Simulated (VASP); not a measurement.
# HfO₂: electron bands, by element

HfO₂, tetragonal, space group P4₂/nmc (No. 137), with a = 3.560 Å and c = 5.173 Å. An r²SCAN calculation by VASP (8 × 8 × 5 k-points). The size of the dots shows how much of each state lies on each element, as shares of the weight projected on atoms.

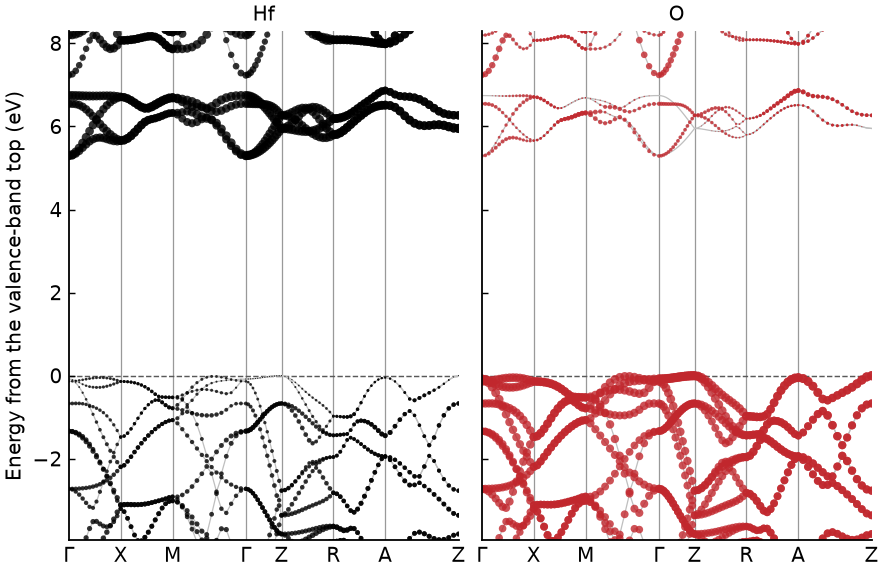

At the valence-band top, at Z, nearly all of the weight lies on O. At the conduction-band bottom, at Γ, 84 % of the weight lies on Hf and 16 % on O. Along this path the valence-band top lies at Z and the conduction-band bottom at Γ. That makes an indirect gap of 5.29 eV. Vertical transitions start at 5.37 eV, at Γ. Spin–orbit coupling is left out; with Hf in the crystal it would split and shift some of these bands, gaps included. Pure HfO₂ takes this form only at high temperature.

The run (VASP, SCF and bands, r2SCAN, HfO2, 6 atoms, k-mesh 8×8×5, cutoff 520 eV) took 95 s on 4 MPI ranks of Intel Xeon 6975P-C (Granite Rapids), shared host.
